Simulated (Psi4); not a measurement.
# ClF (chlorine monofluoride) at BHLYP/cc-pVTZ

What is the vertical singlet–triplet gap of ClF (chlorine monofluoride) at BHLYP/cc-pVTZ? 

Program for the calculation: Psi4 1.11.

1 further run of the same task is left out (it didn't finish).

**Measured values to compare with.**

From NIST CCCBDB, for the gas: dipole moment 0.88 D.

The results are compared with them further down.

### Step 1. Starting point

The species is ClF (2 atoms), meant as a singlet with charge 0. As SMILES, `FCl`. The shape is that of a PBE0-D4/def2-TZVP optimisation.

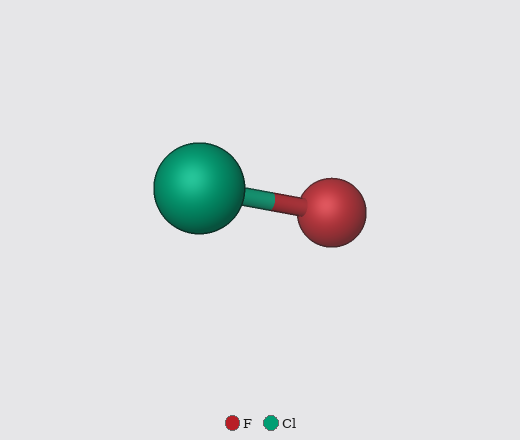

The structure, seen from a chosen angle (fluorine red, chlorine teal).

### Step 2. The energy at BHLYP/cc-pVTZ

File clf.json:

```json
{
  "schema_name": "qcschema_input",
  "schema_version": 1,
  "molecule": {
    "schema_name": "qcschema_molecule",
    "schema_version": 2,
    "symbols": ["F", "Cl"],
    "geometry": [0.0, 0.0, 0.05912953, 0.0, 0.0, 3.11986224],
    "molecular_charge": 0,
    "molecular_multiplicity": 1,
    "fix_symmetry": "c1",
    "fix_com": true,
    "fix_orientation": true
  },
  "driver": "energy",
  "model": {
    "method": "bhhlyp",
    "basis": "cc-pVTZ"
  },
  "keywords": {
    "puream": true,
    "e_convergence": 1e-09,
    "d_convergence": 1e-08,
    "scf_type": "pk",
    "dft_radial_points": 99,
    "dft_spherical_points": 590,
    "scf_properties": ["MAYER_INDICES", "QUADRUPOLE", "LOWDIN_CHARGES"]
  }
}
```

Run with:

```console
$ psi4 --qcschema clf.json -n 1 --memory 2200MB
```

stdout:

```text
[...]
  Running in c1 symmetry.
[...]
  Nuclear repulsion =   49.988030480453162
[...]
  Multiplicity = 1
[...]
  Nalpha       = 13
  Nbeta        = 13
[...]
    Number of basis functions: 64
[...]
   @RKS iter   1:  -559.95618700895352   -1.93676e-01   3.97678e-03 DIIS/ADIIS
[...]
   @RKS iter   9:  -559.97455134485676   -1.42109e-11   5.53950e-09 DIIS
[...]
    Orbital Energies [Eh]
    ---------------------
    Doubly Occupied:
       1A   -102.908030     2A    -25.361061     3A     -9.970970
       4A     -7.626696     5A     -7.613733     6A     -7.613733
       7A     -1.404800     8A     -0.946941     9A     -0.609345
      10A     -0.588492    11A     -0.588492    12A     -0.400885
      13A     -0.400885
[...]
  @RKS Final Energy:  -559.97455134485676
   => Energetics <=
    Nuclear Repulsion Energy =             49.9880304804531619
    One-Electron Energy =                -873.6478756443399334
    Two-Electron Energy =                 283.5426176032993340
    DFT Exchange-Correlation Energy =     -19.8573237842693331
    Empirical Dispersion Energy =           0.0000000000000000
    VV10 Nonlocal Energy =                  0.0000000000000000
    Total Energy =                       -559.9745513448567635
[...]
 Multipole Moments:
 ------------------------------------------------------------------------------------
     Multipole            Electronic (a.u.)      Nuclear  (a.u.)        Total (a.u.)
 ------------------------------------------------------------------------------------
 L = 1.  Multiply by 2.5417464519 to convert [e a0] to [Debye]
 Dipole X            :          0.0000000            0.0000000            0.0000000
 Dipole Y            :         -0.0000000            0.0000000           -0.0000000
 Dipole Z            :        -53.1640547           53.5698238            0.4057691
 Magnitude           :                                                    0.4057691
 L = 2.  Multiply by 1.3450342976 to convert [e a0^2] to [Debye ang]
 Quadrupole XX       :        -12.8652699            0.0000000          -12.8652699
 Quadrupole XY       :          0.0000000            0.0000000            0.0000000
[...]
```

The result, in JSON:

```text
{
 "driver": "energy",
 "model": {
  "method": "bhhlyp",
  "basis": "cc-pVTZ"
 },
 "success": true,
 "return_result": -559.9745513448568,
 "properties": {
  "calcinfo_nbasis": 64,
  "calcinfo_nmo": 64,
  "calcinfo_nalpha": 13,
  "calcinfo_nbeta": 13,
  "calcinfo_natom": 2,
  "nuclear_repulsion_energy": 49.98803048045316,
  "return_energy": -559.9745513448568,
  "scf_one_electron_energy": -873.6478756443399,
  "scf_two_electron_energy": 283.54261760329933,
  "scf_xc_energy": -19.857323784269333,
  "scf_dipole_moment": [4.560015336327672e-15, -4.609228176844462e-15, 0.4057691370943317],
  "scf_total_energy": -559.9745513448568,
  "scf_iterations": 9
 }
}
```

Wall time 11 s (1 thread of Intel Xeon at 2.50GHz (Skylake/Cascade Lake), shared host); peak memory 0.63 GiB.

### Step 3. The triplet: energy and forces at UBHLYP/cc-pVTZ

File calc.dat:

```
memory 2200 mb

molecule {
  0 3
  F      0.00000000     0.00000000     0.05912953
  Cl     0.00000000     0.00000000     3.11986224
  units au
  symmetry c1
}

set reference uks
set puream true
set e_convergence 1e-09
set d_convergence 1e-08
set scf_type pk
set dft_radial_points 99
set dft_spherical_points 590
set maxiter 100

result, w = gradient("bhhlyp/cc-pVTZ", return_wfn=True)
oeprop(w, "DIPOLE", "MAYER_INDICES", "LOWDIN_CHARGES", title="BHHLYP")
print_variables()
```

Run with:

```console
$ psi4 -n 1 calc.dat calc.out
```

calc.out:

```text
[...]
  Running in c1 symmetry.
[...]
  Nuclear repulsion =   49.988030480453162
[...]
  Multiplicity = 3
[...]
  Nalpha       = 14
  Nbeta        = 12
[...]
    Number of basis functions: 64
[...]
   @UKS iter   1:  -559.81787886829159   -5.53676e-02   5.20393e-03 DIIS/ADIIS
[...]
   @UKS iter  13:  -559.85505319215781   -5.68434e-13   1.35754e-09 DIIS
[...]
   @S^2 Observed:                2.010391762E+00
[...]
    Orbital Energies [Eh]
    ---------------------
    Alpha Occupied:
       1A   -102.922745     2A    -25.329825     3A     -9.985333
       4A     -7.644162     5A     -7.639352     6A     -7.624132
       7A     -1.415249     8A     -0.998975     9A     -0.664224
      10A     -0.608453    11A     -0.579206    12A     -0.461960
      13A     -0.415833    14A     -0.282855
    Alpha Virtual:
      15A      0.338530    16A      0.344573    17A      0.358772
      18A      0.425688    19A      0.445777    20A      0.447505
      21A      0.465559    22A      0.496846    23A      0.624772
      24A      0.852254    25A      0.865378    26A      0.878212
[...]
  @UKS Final Energy:  -559.85505319215781
   => Energetics <=
    Nuclear Repulsion Energy =             49.9880304804531619
    One-Electron Energy =                -873.6397377943122819
    Two-Electron Energy =                 283.6689009684841380
    DFT Exchange-Correlation Energy =     -19.8722468467828861
    Empirical Dispersion Energy =           0.0000000000000000
    VV10 Nonlocal Energy =                  0.0000000000000000
    Total Energy =                       -559.8550531921578113
[...]
  -Total Gradient:
     Atom            X                  Y                   Z
    ------   -----------------  -----------------  -----------------
       1       -0.000000000000    -0.000000000000     0.151397429235
       2        0.000000000000    -0.000000000000    -0.151395359141
[...]
 Multipole Moments:
 ------------------------------------------------------------------------------------
     Multipole            Electronic (a.u.)      Nuclear  (a.u.)        Total (a.u.)
 ------------------------------------------------------------------------------------
 L = 1.  Multiply by 2.5417464519 to convert [e a0] to [Debye]
 Dipole X            :          0.0000000            0.0000000            0.0000000
 Dipole Y            :         -0.0000000            0.0000000           -0.0000000
 Dipole Z            :         -0.0219204            0.4680760            0.4461556
 Magnitude           :                                                    0.4461556
[...]
```

Run time: 22 s. Hardware: 1 thread of Intel Xeon at 2.50GHz (Skylake/Cascade Lake), shared host; peak memory 0.63 GiB.

### Step 4. Results

At BHLYP/cc-pVTZ:

| quantity | value |
| --- | --- |
| singlet: total energy | -559.97455 Eh |
| singlet: dipole moment | 1.03 D |
| singlet: HOMO energy | -10.91 eV |
| singlet: LUMO energy | -1.48 eV |
| singlet: HOMO–LUMO gap | 9.43 eV |
| triplet: total energy | -559.85505 Eh |
| triplet: dipole moment | 1.13 D |
| triplet: HOMO energy (highest over α and β) | -7.70 eV |
| triplet: LUMO energy (lowest over α and β) | -4.76 eV |
| triplet: ⟨S²⟩ | 2.010 |
| triplet: largest force on an atom | 7.785 eV/Å |
| vertical energy of the triplet above the singlet | 3.252 eV |

At this shape the triplet lies 3.25 eV (314 kJ/mol) above the singlet. At BHLYP/cc-pVTZ: Experiment gives 0.88 D for the dipole moment (NIST CCCBDB), so the computed value is 0.15 D (17 %) too high.
